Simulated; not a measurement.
## Single-point calculation of Cs2RbIrF6

The run: single-point calculation of Cs2RbIrF6 (P1, 10 atoms in the cell). Method and program: DFT r2SCAN, scalar-relativistic, plane waves, PAW, no spin polarisation.

The structure derives from a Materials Project entry. Figures and captions count atoms from 1; the log counts them from 0 in places.

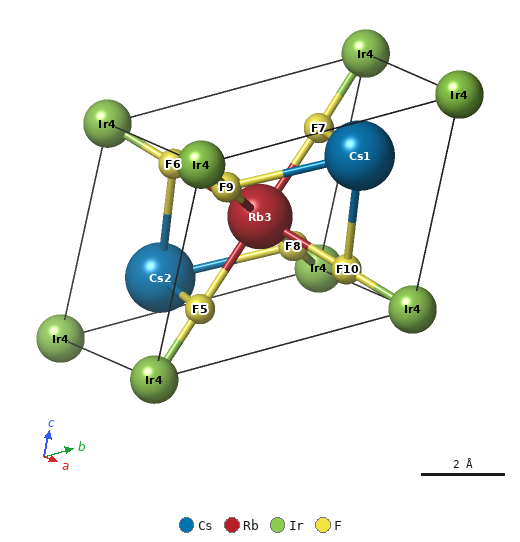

The structure as given in the input (ball-and-stick view of the cell of the calculation, seen slightly off an axis; atoms are numbered from 1 in the order of the input).

## Input
```yaml
crystal:
  lattice:
    - [0.0, 4.724682, 4.724682]
    - [4.724682, 0.0, 4.724682]
    - [4.724682, 4.724682, 0.0]
  atoms:
    - { symbol: Cs, position: [0.75, 0.75, 0.75] }
    - { symbol: Cs, position: [0.25, 0.25, 0.25] }
    - { symbol: Rb, position: [0.5, 0.5, 0.5] }
    - { symbol: Ir, position: [0.0, 0.0, 0.0] }
    - { symbol: F, position: [0.783659, 0.216341, 0.216341] }
    - { symbol: F, position: [0.216341, 0.216341, 0.783659] }
    - { symbol: F, position: [0.2110313617, 0.7852240416, 0.7635052503] }
    - { symbol: F, position: [0.216341, 0.783659, 0.216341] }
    - { symbol: F, position: [0.783659, 0.216341, 0.783659] }
    - { symbol: F, position: [0.783659, 0.783659, 0.216341] }
basis:
  ecutwfc: 500
  fft_grid_basis: typed
kpoints:
  mp_grid: { grid: [6, 6, 6] }
hamiltonian:
  xc: r2scan
  pseudopotentials: { kind: paw }
scf:
  occupations: { method: gaussian, width: 0.05 }
output:
  forces: true
  stress: true
  eigenvalues: true
  bader: true
  write_density: true
  volumetric_format: npy
```

Hardware: 2 threads of Arm Neoverse N1, 98 GiB of memory available, shared host.

Launch command:
```bash
dft run input.yaml --threads 2 --pin off --max-ram 4096MiB --backend cpu --events-out ev --progress --plain --runs-dir out
```

## What the program printed
```
Engine: dft, aarch64-unknown-linux-gnu
Pseudopotentials: kind: paw
Pseudopotential: Cs, paw, valence charge 9, recommended cutoff 500 eV (meta_gga), Cs.paw
Pseudopotential: Rb, paw, valence charge 9, recommended cutoff 500 eV (meta_gga), Rb.paw
Pseudopotential: Ir, paw, valence charge 17, recommended cutoff 500 eV (meta_gga), Ir.paw
Pseudopotential: F, paw, valence charge 7, recommended cutoff 500 eV (meta_gga), F.paw
Functional definition: r2SCAN
  parameter k0 = 0.174
  parameter k1 = 0.065
  parameter a1 = 4.9479
  exchange = r2scan_x(k0 = k0, k1 = k1, a1 = a1)
  correlation = r2scan_c
Crystal: 10 atoms, lattice volume = 210.935 Å³
Basis set: ecut = 500 eV, 5329 PW (Γ), exchange–correlation on 200×200×200 points (64 copies of the dense FFT grid, shifted against one another)
Bands: 53, of which v1, the nominal top of the filled ones, is band 43 counted from 1 (42 counted from 0)
Symmetry: 1 space group operations
Space group: P1 (ITA 1), of the structure as read, at distance tolerance 6.0e-5 Å
k-points: 112 of 216 (time reversal used)
Non-local potential: Cs, projectors of the file, l = 0: 3, l = 1: 2, l = 2: 2, l = 3: 2
Non-local potential: Rb, projectors of the file, l = 0: 3, l = 1: 2, l = 2: 2
Non-local potential: Ir, projectors of the file, l = 0: 3, l = 1: 2, l = 2: 2, l = 3: 1
Non-local potential: F, projectors of the file, l = 0: 2, l = 1: 2, l = 2: 1
PAW form: soft (Blöchl's): semilocal exchange-correlation on the pseudo side does not see the compensation charge
PAW frozen core: Cs, regenerated for the run's functional (the file was generated under x = pbe(κ = 0.804, μ = 0.2195149727645171), c = pbe(β = 0.06672455060314922))
PAW frozen core: Rb, regenerated for the run's functional (the file was generated under x = pbe(κ = 0.804, μ = 0.2195149727645171), c = pbe(β = 0.06672455060314922))
PAW frozen core: Ir, regenerated for the run's functional (the file was generated under x = pbe(κ = 0.804, μ = 0.2195149727645171), c = pbe(β = 0.06672455060314922))
PAW frozen core: F, regenerated for the run's functional (the file was generated under x = pbe(κ = 0.804, μ = 0.2195149727645171), c = pbe(β = 0.06672455060314922))
PAW one-centre angular grid: Cs, 302 points (default); XC on 160 Gauss nodes
PAW one-centre angular grid: Rb, 302 points (default); XC on 160 Gauss nodes
PAW one-centre angular grid: Ir, 590 points (default); XC on 160 Gauss nodes
PAW one-centre angular grid: F, 302 points (default); XC on 160 Gauss nodes
Initial density: superposition of atomic densities (neutral atoms: chi_scale 0, normalization atom), corrected by the library's trained network
Initial wavefunctions: pseudopotential atomic-orbital guess
Functional: x = r2scan, c = r2scan; τ floored in thin density (d = 2e-4 eV/Å³)
SCF iter   1: F=—  HF=-31464.585085 eV  |F-HF|=—  |Δ(HF+E_count)|=         —  Δρ=8.63e-3  dr2=1.19e-1  dr2_τ=4.55e-1  ethr=1.77e-3  ⟨swp⟩=7.1  Hψ=24000  notcnv=0  defer=105
preconditioner: auto → Resta (q_TF=auto, 2.349 Å⁻¹)  ε∞=3.8  [insulator: Δε(μ)=2.582 eV  Ē_g=12.182 eV  σ=0.050 eV  W_gap=1.00  n_scr=58 (ndim 8)  ℏωp=20.5 eV  f_vac=0.099  D(μ)=0.00/eV (n_scr^D=0)  ε∞_Penn≈3.8]
SCF iter   2: F=—  HF=-31464.800897 eV  |F-HF|=—  |Δ(HF+E_count)|=   2.16e-1  Δρ=4.26e-3  dr2=1.65e-2  dr2_τ=4.65e-3  ethr=1.39e-4  ⟨swp⟩=2.4  Hψ=11955  notcnv=0  defer=322
SCF iter   3: F=—  HF=-31464.800280 eV  |F-HF|=—  |Δ(HF+E_count)|=   6.17e-4  Δρ=1.79e-3  dr2=4.37e-3  dr2_τ=5.70e-4  ethr=1.91e-5  ⟨swp⟩=2.2  Hψ=8241  notcnv=0  defer=210
automatic band count: iteration 3 solves 52 bands in place of 53: the levels show a gap, and the empty bands left out lie too high to hold charge; the band table lists the bands solved (type scf.n_extra_bands for more)
SCF iter   4: F=—  HF=-31464.799537 eV  |F-HF|=—  |Δ(HF+E_count)|=   7.44e-4  Δρ=3.57e-4  dr2=1.74e-4  dr2_τ=4.80e-5  ethr=5.08e-6  ⟨swp⟩=2.0  Hψ=8666  notcnv=0  defer=210
SCF iter   5: F=—  HF=-31464.799574 eV  |F-HF|=—  |Δ(HF+E_count)|=   3.73e-5  Δρ=9.29e-5  dr2=2.04e-5  dr2_τ=2.72e-6  ethr=2.03e-7  ⟨swp⟩=2.0  Hψ=9410  notcnv=0  defer=210
SCF iter   6: F=—  HF=-31464.799390 eV  |F-HF|=—  |Δ(HF+E_count)|=   1.84e-4  Δρ=5.31e-5  dr2=4.10e-6  dr2_τ=3.63e-7  ethr=2.38e-8  ⟨swp⟩=2.0  Hψ=9470  notcnv=0  defer=210
SCF iter   7: F=—  HF=-31464.799390 eV  |F-HF|=—  |Δ(HF+E_count)|=   4.32e-7  Δρ=1.80e-5  dr2=5.54e-7  dr2_τ=5.47e-8  ethr=4.77e-9  ⟨swp⟩=2.0  Hψ=9759  notcnv=0  defer=210
SCF iter   8: F=-31464.799390 eV  HF=-31464.799390 eV  |F-HF|=1.98e-9  |Δ(HF+E_count)|=   4.36e-8  Δρ=3.92e-6  dr2=4.14e-8  dr2_τ=2.66e-9  ethr=1.16e-10  ⟨swp⟩=9.1  Hψ=25761  notcnv=0
SCF 1 converged in 8 iterations: F = -31464.799390 eV  dr2 = 4.14e-8
  greatest PAW one-centre occupation: 1.000 electrons in one spin orbital (limit 2), on the Ir atom at site 3 (counted from 0), in its partial waves of l = 1
SCF converged after 8 iterations
Free energy (F): -31464.799390 eV
Harris-Foulkes:  -31464.799390 eV  (|F-HF|=1.98e-9)
Internal energy: -31464.799390 eV  (E = F + TS)
E sigma→0 (E₀):  -31464.799390 eV
Fermi energy:    6.576370 eV
--- Per-component energies (eV) ---
  E_band       = -790.130183
  E_kinetic    = 2346.813939
  E_local      = -8325.567119  (includes V_loc(G=0)·N_el)
  E_nonlocal   = 742.721106
  E_hartree    = 3269.304754
  E_xc         = -1180.466243
  E_vxc        = -1455.465923  (∫ρ·V_xc dr)
  E_paw        = -23287.536409  (= ΣΔE_a)
  E_vpaw       = -730.435201  (= ΣTr[D̂ρ^β])
  E_aug_tail   = 0.005989  (compensation charges beyond the density's cutoff)
  E_vtau       = 93.186523  (kinetic-family band-sum trace: ∫τ·v_τ [+ j·A + Jᵃ·Aᵃ] dr)
  E_ewald      = -5029.522997
  E_core_change = -0.552412  (= ΣΔE_core)
  E_smearing   = -0.000000  (= −TS)
  E_closure    = 0.000000  (closes the sum)
  Σ components = -31464.799390   (vs F -31464.799390, Δ=0.00e0)
--- Forces (eV/Å), atoms counted from 1 ---
  atom   1  Cs    -0.00376270     0.00201674     0.01495912
  atom   2  Cs    -0.00365161    -0.00212307    -0.01537299
  atom   3  Rb    -0.12292807     0.00615053     0.00090146
  atom   4  Ir    -0.70164806    -0.36360493    -0.05347133
  atom   5  F     -0.59406151     0.10041367     0.01477416
  atom   6  F      0.00464073    -0.00064795    -0.40505209
  atom   7  F      1.37420972     0.22743688     0.03366476
  atom   8  F     -0.02085484    -0.39124074    -0.00021754
  atom   9  F      0.05274164     0.42186223     0.00015740
  atom  10  F      0.01524768    -0.00028308     0.40965275
  max |Σ_I F_I| component: 6.70e-5 eV/Å
--- Stress (GPa, compression-positive) ---
       -3.721773      -0.180052      -0.026134
       -0.180050      -2.508160      -0.000079
       -0.026134      -0.000079      -2.496745
  P = ⅓ Tr σ = -2.9089 GPa (-29.089 kbar)
--- Band table (eV; the first three rows and the last of 112) ---
  k-point 0: bands = ["-88.3850", "-44.6564", "-44.6294", "-44.6162", "-21.2768", "-19.0428", "-18.8759", "-18.8366", "-18.7496", "-18.7472", "-18.5716", "-16.3035", "-16.2947", "-4.9624", "-4.9583", "-4.9532", "-3.1233", "-3.1176", "-3.1159", "-2.7616", "-2.7576", "-2.7569", "-1.1440", "-1.0391", "-0.9090", "0.1568", "0.2160", "0.2195", "0.5669", "0.5751", "0.6454", "1.1843", "1.2101", "1.2132", "1.3363", "1.3384", "1.3581", "1.5963", "1.6179", "1.6307", "5.0839", "5.0870", "5.1760", "7.9880", "8.2907", "8.8966", "10.5656", "10.5858", "11.3279", "11.3403", "11.3640", "12.3665"]
  k-point 1: bands = ["-88.3850", "-44.6564", "-44.6294", "-44.6162", "-21.2755", "-19.0533", "-18.8765", "-18.8395", "-18.7460", "-18.7390", "-18.5689", "-16.3052", "-16.2976", "-4.9700", "-4.9666", "-4.9612", "-3.0854", "-3.0815", "-3.0420", "-2.7719", "-2.7681", "-2.7563", "-1.0675", "-0.9757", "-0.8435", "0.0953", "0.1685", "0.1897", "0.4899", "0.5066", "0.5822", "1.1680", "1.1961", "1.2215", "1.2572", "1.3187", "1.3322", "1.5827", "1.6039", "1.6157", "5.0927", "5.0980", "5.1853", "8.0364", "8.3410", "9.1869", "10.7208", "10.7364", "11.2926", "11.4524", "11.4740", "12.3539"]
  k-point 2: bands = ["-88.3850", "-44.6564", "-44.6294", "-44.6162", "-21.2730", "-19.0723", "-18.8779", "-18.8448", "-18.7407", "-18.7230", "-18.5632", "-16.3087", "-16.3035", "-4.9846", "-4.9825", "-4.9770", "-2.9960", "-2.9916", "-2.8801", "-2.8120", "-2.8076", "-2.7456", "-0.8928", "-0.8290", "-0.6898", "-0.0626", "0.0992", "0.1274", "0.2958", "0.3528", "0.4322", "1.0912", "1.1376", "1.1727", "1.2436", "1.2825", "1.2955", "1.5549", "1.5743", "1.5867", "5.1104", "5.1198", "5.2043", "8.1287", "8.4376", "9.9162", "11.1638", "11.1754", "11.2420", "11.7207", "11.7396", "12.2250"]
  k-point 111: bands = ["-88.3850", "-44.6564", "-44.6294", "-44.6162", "-21.2718", "-19.0809", "-18.8788", "-18.8473", "-18.7380", "-18.7155", "-18.5608", "-16.3103", "-16.3065", "-4.9917", "-4.9904", "-4.9850", "-2.8975", "-2.8935", "-2.8875", "-2.8774", "-2.7842", "-2.7464", "-0.7859", "-0.7395", "-0.5938", "-0.1444", "0.0662", "0.0934", "0.1677", "0.2636", "0.3372", "1.0151", "1.1187", "1.1584", "1.2509", "1.2649", "1.2886", "1.5402", "1.5586", "1.5710", "5.1208", "5.1302", "5.2138", "8.1726", "8.4837", "10.6639", "10.8875", "11.7592", "11.7894", "11.8072", "11.8395", "11.8780"]
--- Bader charges: 10 sites ---
  site symbol  charge [e]  shift [e]
     0     Cs      0.9305     0.0000
     1     Cs      0.9305     0.0000
     2     Rb      0.9070     0.0000
     3     Ir      1.6774     0.0047
     4      F     -0.7312     0.0006
     5      F     -0.7406     0.0006
     6      F     -0.7522     0.0014
     7      F     -0.7410     0.0007
     8      F     -0.7399     0.0006
     9      F     -0.7405     0.0006
  estimated error of the sums over rays = 2.1e-4 e
```

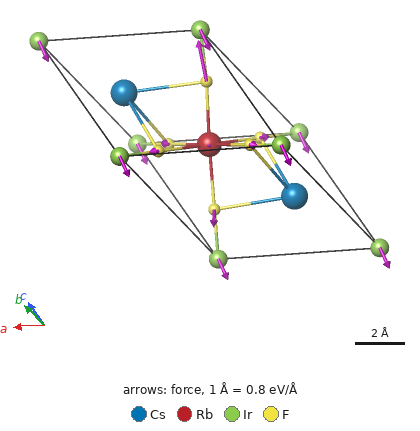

Forces on the atoms as pink arrows (ball-and-stick view of the cell of the calculation, seen at an oblique angle); the smallest are left out. The largest act on F7 (1.39 eV/Å); Ir4 (0.79 eV/Å); F5 (0.60 eV/Å); F9 (0.43 eV/Å). Atoms are counted from 1 in the order of the input and aren't labelled in the picture. The geometry is not a stationary point of this energy.

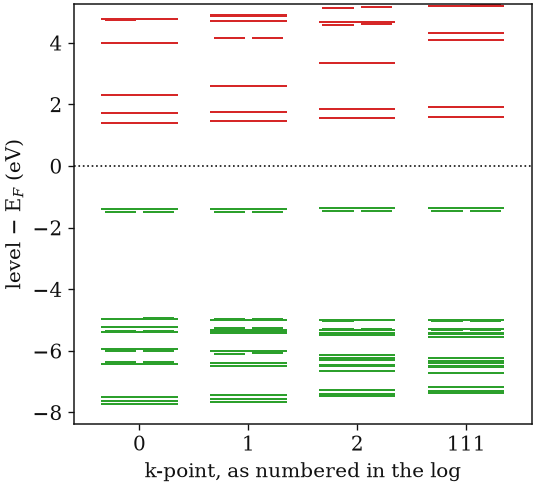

Kohn–Sham levels near the Fermi level (dotted) at the few k-points that the log prints; levels within 0.02 eV of each other stand side by side. Among these points the highest filled and lowest empty levels are 2.77 eV apart; the gap on the full mesh, 2.65 eV, has an edge at a point that isn't printed.

## Key numbers

```tsv
quantity	value
outcome	converged
space group (tolerance 0.01 Å)	P1 (1)
electrons treated	86
free energy	−31464.7994 eV
Fermi energy	6.576 eV
gap on the k-point mesh	2.65 eV
pressure	−2.91 GPa
largest force (length of the vector)	1.393 eV/Å
wall time	4 min (CPU time 7.9 min)
peak memory	1.6 GiB
```

## Remarks

Spin–orbit coupling is left out, which matters for Ir.
